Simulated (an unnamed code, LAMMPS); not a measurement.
# Relaxing amorphous Al2O3 at 3.05 g/cm^3 (90 atoms)

How does amorphous Al2O3 at 3.05 g/cm^3 (90 atoms) relax, and what do bonds, charges and levels look like afterwards?

Program: the unnamed code. Level of theory: Kohn-Sham DFT, PBE, PAW (set soft_2), plane waves. Results are calculated unless marked as measured.

**What experiment says.** The mean number of oxygen atoms around aluminium in anodized alumina glass was determined from the peak areas of a solid-state aluminium NMR spectrum (“Structure of alumina glass”, 2022, PMC8752723): number of O about Al 4.73.

**1. Starting point**

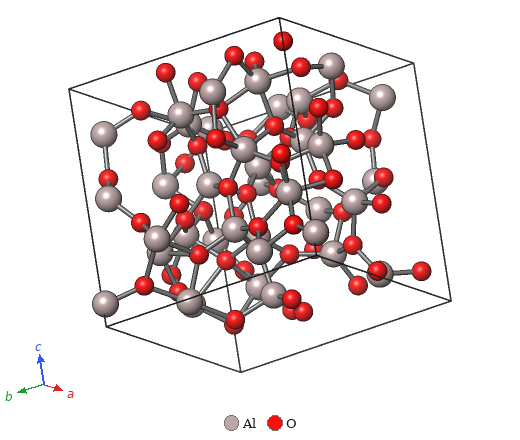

The starting structure, seen from a free direction (aluminium light grey, oxygen red). Bonds to atoms that aren't drawn are left out. Some periodic images of atoms are drawn too.

The cell holds 90 atoms: 36 Al and 54 O. Cell: a = 9.997 Å, b = 9.997 Å, c = 9.997 Å, α = 90.0°, β = 90.0°, γ = 90.0°. 90 atoms (36 Al, 54 O) placed at random at 3.05 g/cm³, melted at 5000 K for 10 ps at fixed volume with the Morse and Coulomb pair potential with partial charges (Pedone, Malavasi, Menziani, Cormack and Segre, J. Phys. Chem. B 110, 11780 (2006)). Quenched from 5000 K to 300 K at 50 K/ps and fixed volume, held 5 ps, then minimised at fixed cell. The density is one point of a scan and needn't be that of the real material.

Limits known from the start: The quench rate of 50 K/ps is many orders above laboratory rates, so the cell is likely richer in defects and strain than a real sample. The starting topology of bonds comes from the classical model. Only the Γ point is sampled in the main run, in a cell whose shortest periodic width is 10 Å.

**2. Making the structure**

A classical potential makes the cell.

This step: classical MD, Morse and Coulomb pair potential with partial charges (Pedone, Malavasi, Menziani, Cormack and Segre, J. Phys. Chem. B 110, 11780 (2006)) (LAMMPS 22 Jul 2025 - Update 4).

in.lmp reads:

```
# melt-quench of Al36O54
units metal
atom_style charge
boundary p p p
region box block 0 9.9973 0 9.9973 0 9.9973
create_box 2 box
mass 1 26.9815   # Al
mass 2 15.9990   # O
create_atoms 1 random 36 35828 NULL overlap 1.5 maxtry 2000
create_atoms 2 random 54 35835 NULL overlap 1.5 maxtry 2000
pair_style hybrid/overlay pedone 5.5 coul/long 8.0
pair_coeff * * coul/long
pair_coeff 1 2 pedone 0.361581 1.900442 2.164818 0.9   # Al-O
pair_coeff 2 2 pedone 0.042395 1.379316 3.618701 22   # O-O
set type 1 charge 1.8
set type 2 charge -1.2
kspace_style pppm 1.0e-4
neigh_modify delay 0 every 1 check yes
thermo_style custom step time temp pe press density
thermo_modify norm yes
timestep 0.002
thermo 100
min_style cg
minimize 1e-4 1e-4 200 2000
reset_timestep 0
velocity all create 5000 35829 mom yes dist gaussian
fix lim all nve/limit 0.05
fix lan all langevin 5000 5000 0.2 35830 zero yes
thermo 500
run 1000 post no
unfix lim
unfix lan
thermo 833
fix md all nvt temp 5000 5000 0.2
run 5000 post no
unfix md
thermo 4700
fix md all nvt temp 5000 300 0.2
run 47000 post no
unfix md
thermo 1250
fix md all nvt temp 300 300 0.2
run 2500 post no
unfix md
thermo 100
min_style cg
minimize 0 1e-3 2000 20000
write_dump all custom glass.dump id type xs ys zs modify sort id
```

Run with:

```sh
$ lmp -in in.lmp -log none -nocite
```

Numbers of over 12 decimals in the logs are rounded to 6 here.

The log of the run:

```text
LAMMPS (22 Jul 2025 - Update 4)
Created orthogonal box = (0 0 0) to (9.9973 9.9973 9.9973)
Created 36 atoms
Created 54 atoms
PPPM initialization ...
  G vector (1/distance) = 0.3734882
  grid = 10 10 10
  estimated relative force accuracy = 8.5905237e-05
   Step          Time           Temp          PotEng         Press         Density
         0   0              0             -2.7381903      800122.13      3.0500237
        68   0.136          0             -13.426783     -72287.877      3.0500237
Minimization stats:
  Stopping criterion = energy tolerance
  Energy initial, next-to-last, final =
[... 35 lines left out ...]
     55000   110            291.18051     -13.546884     -94137.068      3.0500237
     55500   111            311.09817     -13.54944      -90350.1        3.0500237
   Step          Time           Temp          PotEng         Press         Density
     55500   111            311.09817     -13.54944      -90350.1        3.0500237
     55527   111.054        311.09817     -13.590502     -97892.479      3.0500237
Minimization stats:
  Stopping criterion = linesearch alpha is zero
  Energy initial, next-to-last, final =
     -13.5494399613302  -13.5905021714886  -13.5905021714886
  Force two-norm initial, final = 10.680397 0.34615573
  Iterations, force evaluations = 27 91
```

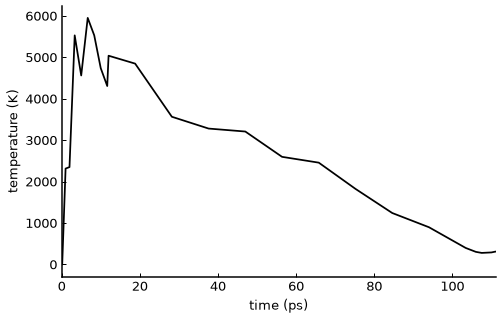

Temperature, plotted against time.

**3. Single point at the start**

The forces at the start show how far the geometry lies from a minimum of this functional.

input.yaml reads:

```yaml
crystal:
  lattice:
    - [9.9973, 0.0, 0.0]
    - [0.0, 9.9973, 0.0]
    - [0.0, 0.0, 9.9973]
  atoms:
    - { symbol: Al, position: [0.93878, 0.49719, 0.5196] }
    - { symbol: Al, position: [0.37546, 0.64822, 0.5628] }
    - { symbol: Al, position: [0.47858, 0.49674, 0.07372] }
    - { symbol: Al, position: [0.1673, 0.17558, 0.35072] }
    - { symbol: Al, position: [0.02076, 0.99935, 0.09971] }
    - { symbol: Al, position: [0.74255, 0.39364, 0.91041] }
    - { symbol: Al, position: [0.08166, 0.94562, 0.53779] }
    - { symbol: Al, position: [0.48241, 0.07654, 0.91155] }
    - { symbol: Al, position: [0.24314, 0.746, 0.07564] }
    - { symbol: Al, position: [0.26702, 0.50365, 0.31224] }
    - { symbol: Al, position: [0.08401, 0.30293, 0.12352] }
    - { symbol: Al, position: [0.64452, 0.16026, 0.39724] }
    - { symbol: Al, position: [0.93127, 0.7349, 0.70583] }
    - { symbol: Al, position: [0.02648, 0.36831, 0.80255] }
    - { symbol: Al, position: [0.29014, 0.30819, 0.88088] }
    - { symbol: Al, position: [0.72766, 0.81098, 0.91292] }
    - { symbol: Al, position: [0.7574, 0.7182, 0.22869] }
    - { symbol: Al, position: [0.2365, 0.38791, 0.60736] }
    - { symbol: Al, position: [0.54822, 0.29351, 0.67606] }
    - { symbol: Al, position: [0.26759, 0.85771, 0.32065] }
    - { symbol: Al, position: [0.02688, 0.72344, 0.29135] }
    - { symbol: Al, position: [0.52897, 0.87977, 0.45032] }
    - { symbol: Al, position: [0.3211, 0.08726, 0.5516] }
    - { symbol: Al, position: [0.54665, 0.90906, 0.17216] }
    - { symbol: Al, position: [0.60707, 0.98176, 0.70382] }
    - { symbol: Al, position: [0.81069, 0.38886, 0.2786] }
    - { symbol: Al, position: [0.80872, 0.90988, 0.48818] }
    - { symbol: Al, position: [0.95469, 0.61261, 0.98967] }
    - { symbol: Al, position: [0.87459, 0.09365, 0.85977] }
    - { symbol: Al, position: [0.90865, 0.20343, 0.54705] }
    - { symbol: Al, position: [0.56743, 0.57973, 0.36259] }
    - { symbol: Al, position: [0.45289, 0.74524, 0.86339] }
    - { symbol: Al, position: [0.20682, 0.63201, 0.81975] }
    - { symbol: Al, position: [0.66506, 0.58306, 0.67764] }
    - { symbol: Al, position: [0.72426, 0.14312, 0.1028] }
    - { symbol: Al, position: [0.1965, 0.98732, 0.84244] }
    - { symbol: O, position: [0.37997, 0.3175, 0.71212] }
    - { symbol: O, position: [0.50368, 0.91169, 0.84252] }
    - { symbol: O, position: [0.03141, 0.1057, 0.46493] }
    - { symbol: O, position: [0.90455, 0.66925, 0.14426] }
    - { symbol: O, position: [0.85122, 0.0269, 0.10453] }
    - { symbol: O, position: [0.93429, 0.37118, 0.16395] }
    - { symbol: O, position: [0.4464, 0.51073, 0.25783] }
    - { symbol: O, position: [0.09209, 0.68936, 0.70767] }
    - { symbol: O, position: [0.72351, 0.53717, 0.30498] }
    - { symbol: O, position: [0.77953, 0.22518, 0.95392] }
    - { symbol: O, position: [0.57474, 0.14901, 0.77496] }
    - { symbol: O, position: [0.11068, 0.29385, 0.949] }
    - { symbol: O, position: [0.6456, 0.47097, 0.02804] }
    - { symbol: O, position: [0.83391, 0.60489, 0.62285] }
    - { symbol: O, position: [0.58165, 0.00367, 0.3303] }
    - { symbol: O, position: [0.19906, 9.0e-05, 0.65949] }
    - { symbol: O, position: [0.11549, 0.83632, 0.41096] }
    - { symbol: O, position: [0.3791, 0.78608, 0.45818] }
    - { symbol: O, position: [0.47028, 0.01152, 0.57912] }
    - { symbol: O, position: [0.37669, 0.86479, 0.17767] }
    - { symbol: O, position: [0.93403, 0.88209, 0.60803] }
    - { symbol: O, position: [0.39103, 0.36758, 0.00078] }
    - { symbol: O, position: [0.12748, 0.62475, 0.98046] }
    - { symbol: O, position: [0.28652, 0.51647, 0.49496] }
    - { symbol: O, position: [0.19235, 0.35398, 0.26218] }
    - { symbol: O, position: [0.70959, 0.23699, 0.25066] }
    - { symbol: O, position: [0.20074, 0.45409, 0.79006] }
    - { symbol: O, position: [0.65779, 0.41716, 0.74733] }
    - { symbol: O, position: [0.84753, 0.82299, 0.34608] }
    - { symbol: O, position: [0.77326, 0.08617, 0.50202] }
    - { symbol: O, position: [0.36406, 0.6688, 0.73137] }
    - { symbol: O, position: [0.40763, 0.64703, 0.00209] }
    - { symbol: O, position: [0.24682, 0.24074, 0.50995] }
    - { symbol: O, position: [0.27868, 0.03148, 0.38218] }
    - { symbol: O, position: [0.00302, 0.58394, 0.39318] }
    - { symbol: O, position: [0.25445, 0.83642, 0.90884] }
    - { symbol: O, position: [0.54899, 0.58668, 0.5399] }
    - { symbol: O, position: [0.92392, 0.20055, 0.72663] }
    - { symbol: O, position: [0.90597, 0.46732, 0.88446] }
    - { symbol: O, position: [0.88176, 0.73436, 0.87707] }
    - { symbol: O, position: [0.86204, 0.34675, 0.45109] }
    - { symbol: O, position: [0.04532, 0.39735, 0.61899] }
    - { symbol: O, position: [0.31445, 0.11716, 0.88708] }
    - { symbol: O, position: [0.03413, 0.01845, 0.9128] }
    - { symbol: O, position: [0.75754, 0.96425, 0.82166] }
    - { symbol: O, position: [0.10504, 0.85931, 0.15034] }
    - { symbol: O, position: [0.56781, 0.06238, 0.06189] }
    - { symbol: O, position: [0.667, 0.80533, 0.07801] }
    - { symbol: O, position: [0.57023, 0.26615, 0.50764] }
    - { symbol: O, position: [0.62717, 0.69325, 0.81101] }
    - { symbol: O, position: [0.59305, 0.75189, 0.31787] }
    - { symbol: O, position: [0.6612, 0.85952, 0.57145] }
    - { symbol: O, position: [0.21922, 0.65626, 0.24136] }
    - { symbol: O, position: [0.09359, 0.13507, 0.18724] }
kpoints:
  mp_grid: { grid: [1, 1, 1] }
hamiltonian:
  xc: pbe
scf:
  occupations: { method: fermi_dirac, width: 0.025 }
output:
  forces: true
```

Run with:

```sh
$ dft run input.yaml --threads 4 --pin off --max-ram 8192MiB --backend cpu --events-out ev --progress --plain --runs-dir out
```

The log of the run:

```text
Engine: dft, aarch64-unknown-linux-gnu
Pseudopotentials: kind: paw
Pseudopotential: Al, paw, valence charge 3, recommended cutoff 420 eV (normal), Al.paw
Pseudopotential: O, paw, valence charge 6, recommended cutoff 420 eV (normal), O.paw
Functional definition: PBE
  parameter kappa = 0.804
  parameter beta = 0.066725
  exchange = pbe_x(kappa = kappa, mu = beta*pi^2/3)
  correlation = pbe_c(beta = beta)
Crystal: 90 atoms, lattice volume = 999.190 Å³
Basis set: ecut = 420 eV, 19549 PW (Γ), exchange–correlation on 144×144×144 points (8 copies of the dense FFT grid, shifted against one another)
Bands: 306, of which v1, the nominal top of the filled ones, is band 216 counted from 1 (215 counted from 0)
Symmetry: 1 space group operations
Space group: P1 (ITA 1), of the structure as read, at distance tolerance 1.0e-4 Å
k-points: 1
Non-local potential: Al, projectors of the file, l = 0: 2, l = 1: 2, l = 2: 1
Non-local potential: O, projectors of the file, l = 0: 2, l = 1: 2, l = 2: 1
PAW form: soft (Blöchl's): semilocal exchange-correlation on the pseudo side does not see the compensation charge
PAW one-centre angular grid: Al, 110 points (default); XC on 64 Gauss nodes
PAW one-centre angular grid: O, 110 points (default); XC on 64 Gauss nodes
Initial density: superposition of atomic densities (neutral atoms: chi_scale 0, normalization atom), corrected by the library's trained network
Initial wavefunctions: pseudopotential atomic-orbital guess
Functional: x = pbe(κ = 0.804, μ = 0.219515), c = pbe(β = 0.066725)
SCF iter   1: F=—  HF=-50114.834925 eV  |F-HF|=—  |Δ(HF+E_count)|=         —  Δρ=2.29e-3  dr2=7.31e-2  ethr=1.77e-3  ⟨swp⟩=6.0  Hψ=1370  notcnv=0  defer=39
preconditioner: auto → Resta (q_TF=auto, 2.372 Å⁻¹)  ε∞=3.4  [insulator: Δε(μ)=3.666 eV  Ē_g=15.641 eV  σ=0.025 eV  W_gap=1.00  n_scr=250 (ndim 8)  ℏωp=24.4 eV  f_vac=0.030  D(μ)=0.00/eV (n_scr^D=0)  ε∞_Penn≈3.4]
SCF iter   2: F=—  HF=-50114.830021 eV  |F-HF|=—  |Δ(HF+E_count)|=   4.90e-3  Δρ=1.25e-3  dr2=1.83e-2  ethr=1.69e-5  ⟨swp⟩=2.0  Hψ=575  notcnv=0  defer=83
SCF iter   3: F=—  HF=-50114.832227 eV  |F-HF|=—  |Δ(HF+E_count)|=   2.21e-3  Δρ=5.62e-4  dr2=4.86e-3  ethr=4.24e-6  ⟨swp⟩=2.0  Hψ=398  notcnv=0  defer=27
automatic band count: iteration 3 solves 250 bands in place of 306: the levels show a gap, and the empty bands left out lie too high to hold charge; the band table lists the bands solved (type scf.n_extra_bands for more)
SCF iter   4: F=—  HF=-50114.832199 eV  |F-HF|=—  |Δ(HF+E_count)|=   2.79e-5  Δρ=1.62e-4  dr2=2.59e-4  ethr=1.13e-6  ⟨swp⟩=2.0  Hψ=393  notcnv=0  defer=27
SCF iter   5: F=—  HF=-50114.832300 eV  |F-HF|=—  |Δ(HF+E_count)|=   1.00e-4  Δρ=1.09e-4  dr2=9.09e-5  ethr=6.01e-8  ⟨swp⟩=2.0  Hψ=407  notcnv=0  defer=27
SCF iter   6: F=—  HF=-50114.834170 eV  |F-HF|=—  |Δ(HF+E_count)|=   1.87e-3  Δρ=2.60e-5  dr2=6.39e-6  ethr=2.10e-8  ⟨swp⟩=3.0  Hψ=410  notcnv=0  defer=27
SCF iter   7: F=—  HF=-50114.834175 eV  |F-HF|=—  |Δ(HF+E_count)|=   5.11e-6  Δρ=7.53e-6  dr2=6.18e-7  ethr=1.48e-9  ⟨swp⟩=2.0  Hψ=392  notcnv=0  defer=27
SCF iter   8: F=—  HF=-50114.834176 eV  |F-HF|=—  |Δ(HF+E_count)|=   9.37e-7  Δρ=6.17e-6  dr2=2.89e-7  ethr=2.31e-11  ⟨swp⟩=5.0  Hψ=861  notcnv=0
SCF iter   9: F=-50114.834176 eV  HF=-50114.834176 eV  |F-HF|=1.17e-8  |Δ(HF+E_count)|=   2.06e-8  Δρ=1.27e-6  dr2=1.43e-8  ethr=2.31e-11  ⟨swp⟩=2.0  Hψ=902  notcnv=0
SCF 1 converged in 9 iterations: F = -50114.834176 eV  dr2 = 1.43e-8
  greatest PAW one-centre occupation: 0.863 electrons in one spin orbital (limit 2), on the O atom at site 43 (counted from 0), in its partial waves of l = 0
SCF converged after 9 iterations
Free energy (F): -50114.834176 eV
Harris-Foulkes:  -50114.834176 eV  (|F-HF|=1.17e-8)
Internal energy: -50114.834176 eV  (E = F + TS)
E sigma→0 (E₀):  -50114.834176 eV
Fermi energy:    6.907701 eV
--- Per-component energies (eV) ---
  E_band       = -733.121006
  E_kinetic    = 10543.801842
  E_local      = -23225.122559  (includes V_loc(G=0)·N_el)
  E_nonlocal   = 2940.590432
  E_hartree    = 8661.642316
  E_xc         = -5478.559347
  E_vxc        = -6210.029384  (∫ρ·V_xc dr)
  E_paw        = -25402.236322  (= ΣΔE_a)
  E_vpaw       = -2105.777255  (= ΣTr[D̂ρ^β])
  E_aug_tail   = 0.136404  (compensation charges beyond the density's cutoff)
  E_ewald      = -18155.086942
  E_smearing   = -0.000000  (= −TS)
  E_closure    = 0.000000  (closes the sum)
  Σ components = -50114.834176   (vs F -50114.834176, Δ=0.00e0)
--- Forces (eV/Å), atoms counted from 1 ---
  atom   1  Al    -0.22236298    -0.03890969     0.16063994
  atom   2  Al     0.65725187     0.23696747    -0.10005709
  atom   3  Al     0.18081684    -0.34026052    -0.54249792
  atom   4  Al     0.00816771     0.04265004     0.18579830
  atom   5  Al    -0.32176788     0.68167215    -0.42775826
  atom   6  Al    -0.40255237     0.09758159    -0.04187611
  atom   7  Al     0.26118119     0.66843193    -0.03673931
  atom   8  Al    -0.00160326     0.20364609    -0.37426925
  atom   9  Al     0.23289964     0.25325116    -0.42020198
  atom  10  Al     0.42111600    -0.03808190     0.12437469
  atom  11  Al     0.07032905    -0.11460592     0.33117146
  atom  12  Al    -0.03412141    -0.49514960     0.29797516
  atom  13  Al     0.07696300    -0.47236854     0.11531741
  atom  14  Al     0.24622522    -0.38070160    -0.32911800
[...]
atom  89  O     -0.76820411     1.14033941    -0.16985383
  atom  90  O      0.55090048     0.27957898     0.21647976
  max |Σ_I F_I| component: 5.38e-5 eV/Å
```

Wall time 9.6 s (4 threads of Arm Neoverse V1, shared host); peak memory 1.2 GiB; 36 s of CPU time.

The run gave:

```yaml
free_energy: -50114.8342 eV
free_energy_per_atom: -556.8315 eV/atom
scf_cycles: 9
r_m_s_force_component: 0.4304 eV/Å
longest_force: 1.879 eV/Å
fermi_energy: 6.908 eV
```

The r.m.s. force component of 0.43 eV/Å sets the starting point.

Neighbours are counted within 2.43 Å (O-Al).

Length of the force by element and coordination:

| element | coordination | atoms | mean length of the force (eV/Å) | spread | least | most |
| --- | --- | --- | --- | --- | --- | --- |
| Al | all | 36 | 0.501 | 0.219 | 0.129 | 0.997 |
| Al | 4 | 23 | 0.510 | 0.202 | 0.129 | 0.914 |
| Al | 5 | 10 | 0.490 | 0.264 | 0.129 | 0.997 |
| Al | 6 | 3 | 0.461 | 0.164 | 0.233 | 0.607 |
| O | all | 54 | 0.787 | 0.328 | 0.208 | 1.88 |
| O | 2 | 7 | 0.808 | 0.110 | 0.609 | 0.949 |
| O | 3 | 42 | 0.734 | 0.297 | 0.208 | 1.59 |
| O | 4 | 5 | 1.21 | 0.448 | 0.550 | 1.88 |

(Part 1 of 4 ends here.)

[Logs are printed without paths, hosts, clocks, repeated set-up lines and the standing remarks that a program may print on its own settings, such as how far it seeks lower states.]

[Hosts, paths, dates, database ids (printed as entryN), source tags and the programs' standing remarks are cut or masked in the printed files.]
